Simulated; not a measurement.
# AlS+ (triplet): one geometry, many settings

Aim: run AlS+ (triplet) at one geometry under a spread of methods and options, and see what each costs and gives.

The runs use an electronic-structure code, Gaussian basis; the settings change from run to run.

13 further runs of the same task are left out: 6 that didn't finish, 7 set aside as unsound or not needed. Runs told in other sessions of the task aren't counted.

### Step 1. What is computed

The geometry is a PBE0/def2-TZVP stationary point (not a proven minimum) of the parent state, kept for this charge and spin.

2 atoms, charge 1, spin multiplicity 3.

Atoms are counted from 1 here; the program's logs count them from 0.

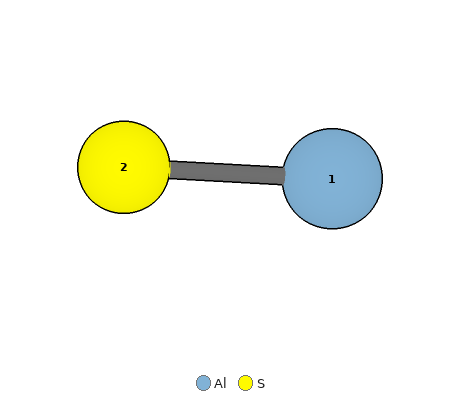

The geometry (aluminium light blue, sulfur yellow); atoms are numbered from 1 in the order of the file.

Coordinates:

| atom | x (Å) | y (Å) | z (Å) |
| --- | --- | --- | --- |
| Al1 | 0.0000 | 0.0000 | 0.0000 |
| S2 | 0.0000 | 0.0000 | 2.2408 |

### Step 2. NEVPT2(4,10)/6-31G*

The input, in.yaml:

```yaml
crystal:
  periodic: [false, false, false]
  atoms:
    - {symbol: Al, position_ang: [0.000000, 0.000000, 0.000000]}
    - {symbol: S, position_ang: [0.000000, 0.000000, 2.240800]}
basis:
  gaussian: {orbitals: "6-31G*", point_charges: [{charge: 1.00, position_ang: [2.995, 0.219, -0.278]}]}
total_charge: 1
magnetization: {spin_polarized: false, initial_magnetization: 2}
correlation: {method: sc_nevpt2, electrons: outside_noble_gas, active_space: {window: {electrons: 4, orbitals: 10}, states: [{multiplicity: 3, weights: [0.5, 1]}, {multiplicity: 5, weights: [1]}], root: 1}}
output: {forces: true}
```

On the command line:

```console
$ dft run in.yaml --threads 1 --pin off --events-out ev --progress --plain --max-ram 2393MiB
```

Output:

```text
Functional definition: HF
  name "HF"
  cite "Fock, Z. Phys. 61, 126 (1930) doi:10.1007/BF01340294"
  parent pbe
  exchange = exact_x
  correlation = 0
581 factors; integrals over basis functions are off by at most 1.8e-7 eV
mean field evaluation 1: about -17385.4760 eV, gradient 1.7e1 eV
mean field evaluation 2: about -17385.4930 eV, gradient 1.7e1 eV
mean field evaluation 4: about -17387.2263 eV, gradient 1.4e0 eV
mean field evaluation 8: about -17387.2566 eV, gradient 2.0e-1 eV
mean field evaluation 16: about -17387.2606 eV, gradient 2.6e-6 eV
mean field evaluation 32: about -17387.2601 eV, gradient 1.6e-1 eV
mean field evaluation 64: about -17387.0771 eV, gradient 2.6e-1 eV
mean field -17387.26058399 eV, -638.9700409532 hartree, gradient 2.6e-6 eV, S^2 2.000000; 9 other end points of the search recorded, 0 dependent functions left out
reference -17387.26058399 eV, -638.9700409532 hartree; 15, 13 occupied and 23, 25 virtual orbitals, 581 factors
state -17387.83195523 eV, -638.9910384588 hartree
state -17387.73011750 eV, -638.9872959912 hartree
state -17387.83195523 eV, -638.9910384588 hartree; corrected -17390.61561365 eV, -639.0933360188 hartree
state -17387.73011750 eV, -638.9872959912 hartree; corrected -17390.57311642 eV, -639.0917742747 hartree
state -17385.74338917 eV, -638.9142850718 hartree
state -17385.74338917 eV, -638.9142850718 hartree; corrected -17388.37725166 eV, -639.0110777331 hartree
the calculation of the forces begins
Total energy: -17390.57311642 eV, -639.0917742747 hartree
Atom 0 at     0.000000     0.000000     0.000000 Å, force    -0.728483    -0.053268    -0.556189 eV/Å
Atom 1 at     0.000000     0.000000     2.240800 Å, force    -0.203902    -0.014910     0.795290 eV/Å
Dipole moment:    -0.269101    -0.019678    -0.483900 e Å
```

It took 13 s on 1 thread of Arm Neoverse V2, shared host.

From the report: 2,025 determinants; active occupations (of the averaged states) 1.35, 1.17, 0.99, 0.45, 0.02, 0.01, 0.00, 0.00, 0.00, 0.00.

### Step 3. BCCD(T) on UHF/def2-SVP

The input, in.yaml:

```yaml
crystal:
  periodic: [false, false, false]
  atoms:
    - {symbol: Al, position_ang: [0.000000, 0.000000, 0.000000]}
    - {symbol: S, position_ang: [0.000000, 0.000000, 2.240800]}
basis:
  gaussian: {orbitals: def2-SVP}
total_charge: 1
magnetization: {spin_polarized: true, initial_magnetization: 2}
correlation: {method: bccd_t, electrons: outside_noble_gas}
scf: {lower_state_search: light}
```

Launched as before.

Output, shortened:

```text
Functional definition: HF
  name "HF"
  cite "Fock, Z. Phys. 61, 126 (1930) doi:10.1007/BF01340294"
  parent pbe
[...]
316 factors; integrals over basis functions are off by at most 1.3e-3 eV
[...]
mean field -17387.05713639 eV, -638.9625643915 hartree, gradient 2.7e-6 eV, S^2 2.031889; 12 other end points of the search recorded, 0 dependent functions left out
determinant -17387.05713639 eV, -638.9625643915 hartree, with singles and doubles -17391.07119453 eV, -639.1100783074 hartree
determinant -17386.13750092 eV, -638.9287684115 hartree, with singles and doubles -17390.23222748 eV, -639.0792468371 hartree
determinant -17384.24880445 eV, -638.8593600964 hartree, with singles and doubles -17388.24604859 eV, -639.0062561092 hartree
determinant -17383.66303917 eV, -638.8378336193 hartree, with singles and doubles -17386.89503720 eV, -638.9566073565 hartree
10 core orbitals not correlated: weight in the atoms' cores, before any rotation towards them, 1.000 or more for the frozen orbitals, at most 0.000 for the correlated occupied ones
reference -17387.05713639 eV, -638.9625643915 hartree; 5, 3 occupied and 21, 23 virtual orbitals, 316 factors
second order -3.35111708 eV of doubles, -0.00000000 eV of singles
cycle   1  -4.00356921 eV  change    1.0e-2 eV  update   1.2e-2
[...]
cycle   9  -4.00294981 eV  change    3.3e-6 eV  update   8.3e-6
perturbative correction -0.15265160 eV, -0.0056098427 hartree
Total energy: -17391.21273780 eV, -639.1152799266 hartree
```

Run time: 1.6 s. Hardware: 1 thread of Arm Neoverse V2, shared host.

From the report: ⟨S²⟩ of the determinant 2.032 (pure triplet: 2.00); correlation -4.1556 eV; largest double amplitude 0.07.

### Step 4. MRCISD+Q(relaxed)(2,8)/6-31G

The input, in.yaml:

```yaml
crystal:
  periodic: [false, false, false]
  atoms:
    - {symbol: Al, position_ang: [0.000000, 0.000000, 0.000000]}
    - {symbol: S, position_ang: [0.000000, 0.000000, 2.240800]}
basis:
  gaussian: {orbitals: 6-31G, point_charges: [{charge: 0.50, position_ang: [2.584, 0.481, -0.872]}]}
total_charge: 1
magnetization: {spin_polarized: false, initial_magnetization: 2}
correlation: {method: fic_mrcisd_q_relaxed, electrons: all, active_space: {window: {electrons: 2, orbitals: 8}, states: [{multiplicity: 3, weights: [0.5, 0.5, 1]}], root: 2}}
```

The command is unchanged.

Output, shortened:

```text
Functional definition: HF
  name "HF"
  cite "Fock, Z. Phys. 61, 126 (1930) doi:10.1007/BF01340294"
  parent pbe
[...]
496 factors; integrals over basis functions are off by at most 7.4e-8 eV
[...]
mean field -17388.24737315 eV, -639.0063047857 hartree, gradient 1.8e-6 eV, S^2 2.000000; 9 other end points of the search recorded, 0 dependent functions left out
reference -17388.24737315 eV, -639.0063047857 hartree; 15, 13 occupied and 11, 13 virtual orbitals, 496 factors
state -17388.25059686 eV, -639.0064232550 hartree
state -17384.29204243 eV, -638.8609490628 hartree
state -17384.04846344 eV, -638.8519977001 hartree
contracted CI cycle   1: correlation 0.00000000 eV, 0.0000000000 hartree, residual 1.06e1 eV
contracted CI cycle   2: correlation -1.90358391 eV, -0.0699554183 hartree, residual 2.70e0 eV
contracted CI cycle   3: correlation -2.11300312 eV, -0.0776514324 hartree, residual 1.19e0 eV
[...]
contracted CI cycle  89: correlation -2.55824352 eV, -0.0940137154 hartree, residual 3.28e-4 eV
contracted CI cycle  90: correlation -2.55824353 eV, -0.0940137157 hartree, residual 4.04e-4 eV
contracted CI cycle  91: correlation -2.55824353 eV, -0.0940137155 hartree, residual 4.13e-4 eV
contracted CI cycle  92: correlation -2.55824346 eV, -0.0940137131 hartree, residual 2.86e-3 eV
contracted CI cycle  93: correlation -2.55824352 eV, -0.0940137152 hartree, residual 3.73e-4 eV
contracted CI cycle  94: correlation -2.55824352 eV, -0.0940137155 hartree, residual 2.22e-4 eV
contracted CI cycle  95: correlation -2.55824353 eV, -0.0940137156 hartree, residual 4.95e-4 eV
contracted CI cycle  96: correlation -2.55824353 eV, -0.0940137156 hartree, residual 4.10e-4 eV
contracted CI cycle  97: correlation -2.55824353 eV, -0.0940137156 hartree, residual 1.91e-4 eV
state -17384.04846344 eV, -638.8519977001 hartree; corrected -17388.07741960 eV, -639.0000591081 hartree
WARN: 2 active orbitals are nearly empty or full. The corrections depend on them more than the energy does, and are more stable in an active space without them
Total energy: -17388.07741960 eV, -639.0000591081 hartree
```

Run time: 39 s. Hardware: 1 thread of Arm Neoverse V2, shared host; peak memory 0.27 GiB.

From the report: 64 determinants; active occupations (of the averaged states) 1.00, 0.50, 0.25, 0.25, 0.00, 0.00, 0.00, 0.00. The report marks this result as in doubt.

### Step 5. CCSDT(Q) on UHF/def2-mTZVP

The input, in.yaml:

```yaml
crystal:
  periodic: [false, false, false]
  atoms:
    - {symbol: Al, position_ang: [0.000000, 0.000000, 0.000000]}
    - {symbol: S, position_ang: [0.000000, 0.000000, 2.240800]}
basis:
  gaussian: {orbitals: def2-mTZVP}
total_charge: 1
magnetization: {spin_polarized: true, initial_magnetization: 2}
correlation: {method: ccsdt_q, electrons: outside_noble_gas, diis_vectors: 4}
output: {forces: true}
```

Launched as before.

Output, shortened:

```text
Functional definition: HF
  name "HF"
  cite "Fock, Z. Phys. 61, 126 (1930) doi:10.1007/BF01340294"
  parent pbe
[...]
626 factors; integrals over basis functions are off by at most 1.5e-7 eV
[...]
mean field -17392.77628699 eV, -639.1727392995 hartree, gradient 1.5e-6 eV, S^2 2.035205; 11 other end points of the search recorded, 0 dependent functions left out
determinant -17392.77628699 eV, -639.1727392995 hartree, with singles and doubles -17396.84653739 eV, -639.3223182430 hartree
determinant -17391.97331679 eV, -639.1432306890 hartree, with singles and doubles -17396.10248257 eV, -639.2949747328 hartree
determinant -17389.84335144 eV, -639.0649559064 hartree, with singles and doubles -17393.89284219 eV, -639.2137719464 hartree
determinant -17389.46703170 eV, -639.0511264108 hartree, with singles and doubles -17392.70225673 eV, -639.1700187380 hartree
10 core orbitals not correlated: weight in the atoms' cores, before any rotation towards them, 1.000 or more for the frozen orbitals, at most 0.000 for the correlated occupied ones
reference -17392.77628699 eV, -639.1727392995 hartree; 5, 3 occupied and 29, 31 virtual orbitals, 626 factors
second order -3.40141883 eV of doubles, -0.00000000 eV of singles
cycle   1  -3.83454148 eV  change   -4.3e-1 eV  update   7.7e-2
[...]
cycle  25  -4.25056035 eV  change   -4.3e-8 eV  update   4.6e-7
perturbative correction -0.01158424 eV, -0.0004257129 hartree
[...]
Total energy: -17397.03843158 eV, -639.3293702242 hartree
Atom 0 at     0.000000     0.000000     0.000000 Å, force     0.000000     0.000000     0.179698 eV/Å
Atom 1 at     0.000000     0.000000     2.240800 Å, force    -0.000000    -0.000000    -0.179698 eV/Å
Dipole moment:     0.000000    -0.000000    -0.960663 e Å
```

Wall time 57 s (1 thread of Arm Neoverse V2, shared host); peak memory 0.81 GiB.

From the report: ⟨S²⟩ of the determinant 2.035 (pure triplet: 2.00); correlation -4.2621 eV; T1 0.030; largest double amplitude 0.07.

### Step 6. The runs in one table

 † marks a result that the program doubts.

| level | correlated | functions | energy (eV) | time |
| --- | --- | --- | --- | --- |
| NEVPT2(4,10)/6-31G* (excited root 1 of an average, beside a point charge) | outside noble gas | 38 | -17390.5731 | 13 s |
| BCCD(T) on UHF/def2-SVP | outside noble gas | 36 | -17391.2127 | 1.6 s |
| MRCISD+Q(relaxed)(2,8)/6-31G (excited root 2 of an average, beside a point charge) † | all | 26 | -17388.0774 | 39 s |
| CCSDT(Q) on UHF/def2-mTZVP | outside noble gas | 44 | -17397.0384 | 57 s |

### Step 7. Summary of results

| quantity | value |
| --- | --- |
| runs | 4 |
| quickest | BCCD(T) on UHF/def2-SVP, 1.6 s |
| slowest | CCSDT(Q) on UHF/def2-mTZVP, 57 s |

**Reading.** Total energies in different bases, with other cores or another treatment of relativity can't be set against each other. CCSDT(Q) on UHF/def2-mTZVP took 35 times as long as BCCD(T) on UHF/def2-SVP; the jobs differ in more than the method.
